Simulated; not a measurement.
# C₂H₆FNSi: a spread of methods and bases

How do the results and run time of C₂H₆FNSi respond when the settings are drawn wide?

The runs use an electronic-structure code, Gaussian basis; the settings change from run to run.

### Step 1. The molecule

An earlier PBE0-D4 in a triple-zeta def2 set relaxation fixed the geometry.

SMILES `C/C(F)=N/[SiH3]`, 11 atoms, charge 0, spin multiplicity 1.

Atoms are counted from 1 here; the program's logs count them from 0.

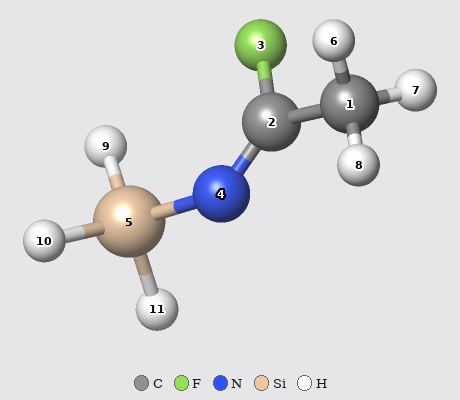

The geometry (carbon grey, fluorine green, nitrogen blue, silicon light orange, hydrogen white); atoms are numbered from 1 in the order of the file.

### Step 2. PBE/cc-pVTZ-DK

Options: charge +1, multiplicity 2, atoms shaken by 0.08 Å.

in.yaml reads:

```yaml
crystal:
  periodic: [false, false, false]
  atoms:
    - {symbol: C, position_ang: [-1.340874, -0.146568, 1.331701]}
    - {symbol: C, position_ang: [-0.456129, 0.076490, 0.548016]}
    - {symbol: F, position_ang: [0.474298, 1.276011, 1.030662]}
    - {symbol: N, position_ang: [-0.122803, -0.361860, -0.576579]}
    - {symbol: Si, position_ang: [1.304539, -0.095645, -1.666883]}
    - {symbol: H, position_ang: [-1.932461, 0.937266, 1.447955]}
    - {symbol: H, position_ang: [-1.046880, -0.414480, 2.502936]}
    - {symbol: H, position_ang: [-1.986264, -0.926292, 1.100288]}
    - {symbol: H, position_ang: [2.156546, 0.990464, -1.334300]}
    - {symbol: H, position_ang: [0.851029, 0.237596, -2.848373]}
    - {symbol: H, position_ang: [2.077240, -1.536429, -1.666601]}
basis:
  gaussian: {orbitals: cc-pVTZ-DK}
total_charge: 1
magnetization: {spin_polarized: true, initial_magnetization: 1}
hamiltonian: {xc: {name: PBE}}
```

Command:

```sh
$ dft run in.yaml --threads 4 --pin off --events-out ev --progress --plain --max-ram 10444MiB
```

The log of the run:

```text
Functional definition: PBE
  name "PBE"
  cite "Perdew, Burke & Ernzerhof, Phys. Rev. Lett. 77, 3865 (1996) doi:10.1103/PhysRevLett.77.3865"
  parent pbe
  parameter kappa = 0.804
  parameter beta = 0.06672455060314922
  exchange = pbe_x(kappa = kappa, mu = beta*pi^2/3)
  correlation = pbe_c(beta = beta)
1283 factors; their error is unknown
mean field evaluation 1: about -14228.9235 eV, gradient 7.6e1 eV
mean field evaluation 2: about -13897.0019 eV, gradient 2.3e2 eV
mean field evaluation 4: about -14231.8275 eV, gradient 7.4e1 eV
mean field evaluation 8: about -14255.5631 eV, gradient 2.1e0 eV
mean field evaluation 16: about -14255.5437 eV, gradient 3.1e-2 eV
mean field evaluation 32: about -14253.6081 eV, gradient 1.4e1 eV
mean field -14255.54373966 eV, -523.8815696780 hartree, gradient 2.5e-5 eV, S^2 0.755723; 6 other end points of the search recorded, 0 dependent functions left out
reference -14255.54378379 eV, -523.8815712996 hartree; 24, 23 occupied and 214, 215 virtual orbitals, 1283 factors
Total energy: -14255.54378379 eV, -523.8815712996 hartree
Relativity: scalar
```

Run time: 3.5 s. Hardware: 4 threads of Intel Xeon 6975P-C, shared host; peak memory 0.48 GiB.

⟨S²⟩ 0.756.

### Step 3. B2PLYP/6-31++G**

This run has atoms shaken by 0.15 Å.

in.yaml reads:

```yaml
crystal:
  periodic: [false, false, false]
  atoms:
    - {symbol: C, position_ang: [-1.380437, -0.127670, 1.453661]}
    - {symbol: C, position_ang: [-0.051460, 0.454372, 0.655682]}
    - {symbol: F, position_ang: [0.281889, 1.073270, 1.083335]}
    - {symbol: N, position_ang: [0.036702, -0.364715, -0.349682]}
    - {symbol: Si, position_ang: [1.312291, -0.053284, -1.973649]}
    - {symbol: H, position_ang: [-2.162626, 1.101605, 1.669242]}
    - {symbol: H, position_ang: [-1.009060, -0.258742, 2.574377]}
    - {symbol: H, position_ang: [-2.097931, -0.719982, 1.053285]}
    - {symbol: H, position_ang: [2.127973, 0.920993, -0.993880]}
    - {symbol: H, position_ang: [0.482885, 0.103436, -3.008214]}
    - {symbol: H, position_ang: [2.164577, -1.559500, -1.655481]}
basis:
  gaussian: {orbitals: "6-31++G**"}
hamiltonian: {xc: {name: B2PLYP}}
```

Same command.

The log of the run, shortened:

```text
Functional definition: B2PLYP
  name "B2PLYP"
  cite "Grimme, J. Chem. Phys. 124, 034108 (2006) doi:10.1063/1.2148954"
  cite "Becke, Phys. Rev. A 38, 3098 (1988) doi:10.1103/PhysRevA.38.3098"
  cite "Lee, Yang & Parr, Phys. Rev. B 37, 785 (1988) doi:10.1103/PhysRevB.37.785"
[...]
1198 factors; integrals over basis functions are off by at most 9.7e-4 eV
[...]
mean field -14215.24141112 eV, -522.4004864218 hartree, gradient 4.4e-6 eV, S^2 0.000000; 0 other end points of the search recorded, 0 dependent functions left out
9 core orbitals not correlated: weight in the atoms' cores, before any rotation towards them, 1.000 or more for the frozen orbitals, at most 0.000 for the correlated occupied ones
reference -14215.24164875 eV, -522.4004951547 hartree; 15, 15 occupied and 111, 111 virtual orbitals, 1198 factors
second order -23.40896419 eV of doubles, -0.00000000 eV of singles
Total energy: -14221.56206908 eV, -522.6327663178 hartree
```

It took 1.4 s on 4 threads of Intel Xeon 6975P-C, shared host; peak memory 0.32 GiB.

### Step 4. wPBEh/ANO-RCC-VTZP

Set apart from the defaults: charge +1, multiplicity 2, high accuracy.

in.yaml reads:

```yaml
crystal:
  periodic: [false, false, false]
  atoms:
    - {symbol: C, position_ang: [-1.416793, -0.103127, 1.448306]}
    - {symbol: C, position_ang: [-0.275188, 0.181196, 0.543197]}
    - {symbol: F, position_ang: [0.454776, 1.223450, 1.032894]}
    - {symbol: N, position_ang: [0.022640, -0.400635, -0.507477]}
    - {symbol: Si, position_ang: [1.323120, -0.147100, -1.626022]}
    - {symbol: H, position_ang: [-2.044211, 0.786463, 1.540579]}
    - {symbol: H, position_ang: [-1.044414, -0.341069, 2.447432]}
    - {symbol: H, position_ang: [-2.000802, -0.933187, 1.060234]}
    - {symbol: H, position_ang: [2.253102, 0.957682, -1.271294]}
    - {symbol: H, position_ang: [0.709237, 0.138218, -2.946311]}
    - {symbol: H, position_ang: [2.083932, -1.418690, -1.700939]}
basis:
  gaussian: {orbitals: ANO-RCC-VTZP}
total_charge: 1
magnetization: {spin_polarized: true, initial_magnetization: 1}
hamiltonian: {xc: {name: wPBEh}}
accuracy: high
```

Same command.

The log of the run, shortened:

```text
Functional definition: wPBEh
  name "wPBEh"
  cite "Heyd, Scuseria & Ernzerhof, J. Chem. Phys. 118, 8207 (2003) doi:10.1063/1.1564060"
  cite "Krukau, Vydrov, Izmaylov & Scuseria, J. Chem. Phys. 125, 224106 (2006) doi:10.1063/1.2404663"
  cite "Heyd & Scuseria, J. Chem. Phys. 120, 7274 (2004) doi:10.1063/1.1668634"
  cite "Ernzerhof & Perdew, J. Chem. Phys. 109, 3313 (1998) doi:10.1063/1.476928"
  cite "Perdew, Burke & Ernzerhof, Phys. Rev. Lett. 77, 3865 (1996) doi:10.1103/PhysRevLett.77.3865"
  parent pbe
[...]
4594 factors; integrals over basis functions are off by at most 3.2e-9 eV
160 factors; integrals over basis functions are off by at most 9.4e-10 eV
[...]
mean field -14261.15544828 eV, -524.0877961658 hartree, gradient 6.1e-8 eV, S^2 0.760701; 3 other end points of the search recorded, 0 dependent functions left out
reference -14261.15545545 eV, -524.0877964294 hartree; 24, 23 occupied and 214, 215 virtual orbitals, 4594 factors
Total energy: -14261.15545545 eV, -524.0877964294 hartree
Relativity: scalar
```

It took 47 s on 4 threads of Intel Xeon 6975P-C, shared host; peak memory 2.4 GiB.

⟨S²⟩ 0.761.

### Step 5. B2PLYP/def2-SVP

Changes to in.yaml since step 4:

```diff
@@ -15,6 +15,4 @@
 basis:
-  gaussian: {orbitals: ANO-RCC-VTZP}
-total_charge: 1
-magnetization: {spin_polarized: true, initial_magnetization: 1}
-hamiltonian: {xc: {name: wPBEh}}
-accuracy: high
+  gaussian: {orbitals: def2-SVP}
+hamiltonian: {xc: {name: B2PLYP}}
+output: {forces: true}
```

The command is unchanged.

The log of the run, shortened:

```text
Functional definition: B2PLYP
  name "B2PLYP"
  cite "Grimme, J. Chem. Phys. 124, 034108 (2006) doi:10.1063/1.2148954"
  cite "Becke, Phys. Rev. A 38, 3098 (1988) doi:10.1103/PhysRevA.38.3098"
  cite "Lee, Yang & Parr, Phys. Rev. B 37, 785 (1988) doi:10.1103/PhysRevB.37.785"
[...]
1037 factors; integrals over basis functions are off by at most 1.2e-3 eV
[...]
mean field -14233.25358516 eV, -523.0624216088 hartree, gradient 3.2e-6 eV, S^2 0.000000; 0 other end points of the search recorded, 0 dependent functions left out
9 core orbitals not correlated: weight in the atoms' cores, before any rotation towards them, 1.000 or more for the frozen orbitals, at most 0.000 for the correlated occupied ones
reference -14233.25376014 eV, -523.0624280393 hartree; 15, 15 occupied and 80, 80 virtual orbitals, 1037 factors
second order -23.79637497 eV of doubles, -0.00000000 eV of singles
[...]
Atom 1 at    -0.275188     0.181196     0.543197 Å, force    -0.104405     0.312220     0.502916 eV/Å
Atom 2 at     0.454776     1.223450     1.032894 Å, force     0.110533     0.171640     0.091501 eV/Å
Atom 3 at     0.022640    -0.400635    -0.507477 Å, force    -0.115995    -0.433371    -0.410170 eV/Å
Atom 4 at     1.323120    -0.147100    -1.626022 Å, force     0.322860     0.002564    -0.352609 eV/Å
Atom 5 at    -2.044211     0.786463     1.540579 Å, force    -0.142625     0.194317     0.024580 eV/Å
Atom 6 at    -1.044414    -0.341069     2.447432 Å, force     0.077065    -0.052939     0.223774 eV/Å
Atom 7 at    -2.000802    -0.933187     1.060234 Å, force    -0.148705    -0.200329    -0.085198 eV/Å
Atom 8 at     2.253102     0.957682    -1.271294 Å, force     0.012436     0.006252    -0.005871 eV/Å
Atom 9 at     0.709237     0.138218    -2.946311 Å, force     0.028152     0.004123    -0.015965 eV/Å
Atom 10 at     2.083932    -1.418690    -1.700939 Å, force     0.022271     0.010915    -0.021223 eV/Å
Dipole moment:    -0.203238    -0.013900     0.206830 e Å
```

Run time: 1.8 s. Hardware: 4 threads of Intel Xeon 6975P-C, shared host; peak memory 0.26 GiB.

Largest force 0.608 eV/Å, dipole 1.39 D.

### Step 6. LC-wPBE/def2-mTZVPP

This run has charge +1, multiplicity 2, density fitting with def2-universal-jkfit, finite nuclei.

Changes to in.yaml since step 5:

```diff
@@ -15,4 +15,6 @@
 basis:
-  gaussian: {orbitals: def2-SVP}
-hamiltonian: {xc: {name: B2PLYP}}
+  gaussian: {orbitals: def2-mTZVPP, fitting: {mean_field: def2-universal-jkfit}, nuclear_model: gaussian}
+total_charge: 1
+magnetization: {spin_polarized: true, initial_magnetization: 1}
+hamiltonian: {xc: {name: LC-wPBE}}
 output: {forces: true}
```

The command is unchanged.

The log of the run, shortened:

```text
Functional definition: LC-wPBE
  name "LC-wPBE"
  cite "Vydrov & Scuseria, J. Chem. Phys. 125, 234109 (2006) doi:10.1063/1.2409292"
  cite "Heyd & Scuseria, J. Chem. Phys. 120, 7274 (2004) doi:10.1063/1.1668634"
  cite "Ernzerhof & Perdew, J. Chem. Phys. 109, 3313 (1998) doi:10.1063/1.476928"
  cite "Perdew, Burke & Ernzerhof, Phys. Rev. Lett. 77, 3865 (1996) doi:10.1103/PhysRevLett.77.3865"
  parent pbe
[...]
540 factors; integrals over basis functions are off by at most 1.6e0 eV
540 factors; integrals over basis functions are off by at most 4.6e-5 eV
[...]
mean field -14242.53306935 eV, -523.4034363630 hartree, gradient 5.4e-5 eV, S^2 0.761303; 2 other end points of the search recorded, 0 dependent functions left out
[...]
reference -14242.53306936 eV, -523.4034363633 hartree; 24, 23 occupied and 119, 120 virtual orbitals, 540 factors
[...]
Atom 1 at    -0.275188     0.181196     0.543197 Å, force    -1.209401     1.812434     3.584354 eV/Å
Atom 2 at     0.454776     1.223450     1.032894 Å, force    -0.501458    -1.738106    -1.606106 eV/Å
Atom 3 at     0.022640    -0.400635    -0.507477 Å, force     0.617938     1.156797     0.758491 eV/Å
Atom 4 at     1.323120    -0.147100    -1.626022 Å, force     1.891967    -1.069428    -3.423371 eV/Å
Atom 5 at    -2.044211     0.786463     1.540579 Å, force     0.089084     0.088868    -0.178053 eV/Å
Atom 6 at    -1.044414    -0.341069     2.447432 Å, force     0.200793    -0.036763    -0.076592 eV/Å
Atom 7 at    -2.000802    -0.933187     1.060234 Å, force    -0.152047    -0.074026     0.075455 eV/Å
Atom 8 at     2.253102     0.957682    -1.271294 Å, force    -0.513694     0.127466     0.727724 eV/Å
Atom 9 at     0.709237     0.138218    -2.946311 Å, force    -0.110372     0.027926     0.354553 eV/Å
Atom 10 at     2.083932    -1.418690    -1.700939 Å, force    -0.225182     0.158311     0.250043 eV/Å
Dipole moment:    -0.259823    -0.192917     0.047553 e Å
```

It took 2 s on 4 threads of Intel Xeon 6975P-C, shared host; peak memory 0.36 GiB.

Largest force 4.195 eV/Å, ⟨S²⟩ 0.761.

(Part 1 of 2 ends here.)
